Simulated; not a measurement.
# Direct or indirect: CsBr (Pm-3m)

```yaml
crystal:
  lattice:
    - [4.28600, 0.00000, 0.00000]
    - [0.00000, 4.28600, 0.00000]
    - [0.00000, 0.00000, 4.28600]
  atoms:
    - { symbol: Cs, position: [0.00000, 0.00000, 0.00000] }
    - { symbol: Br, position: [0.50000, 0.50000, 0.50000] }
```

Method: PBE, independent particles, without spin-orbit coupling, line width 0.15 eV (Gaussian). The band structure gives a fundamental gap of 4.53 eV. The spectrum of vertical transitions near the edge:

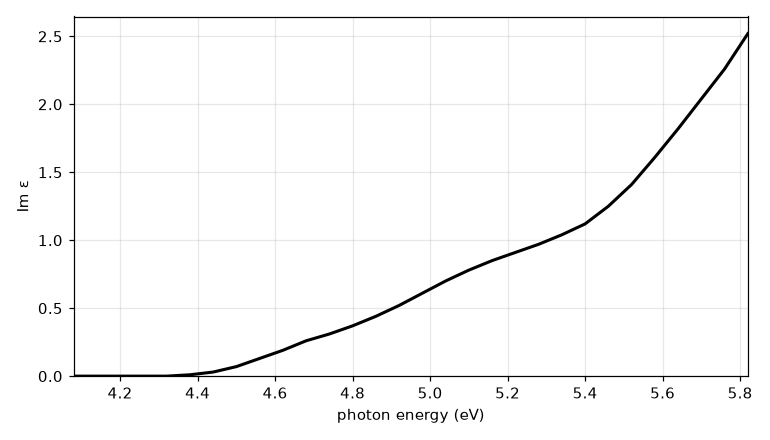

(1) Is the gap direct or indirect, and about where do vertical transitions set in?

## Answers

(1) Direct: the band path has its least direct gap at the fundamental one, 4.53 eV, and the curves rise from there. Lines are broadened by 0.15 eV, which spreads the edge.

What the underlying runs cost (PBE, CsBr, 2 atoms, k-mesh 5×5×5, cutoff 420 eV), all on 4 threads of Intel Xeon Platinum 8488C (Sapphire Rapids), shared host:

| run | dense mesh | wall time |
| --- | --- | --- |
| SCF and bands | – | 0.9 s |
| SCF and optical response | 8×8×8 | 8.1 s |

[Logs are printed without paths, hosts, clocks, repeated set-up lines and the standing remarks that a program may print on its own settings, such as how far it seeks lower states.]
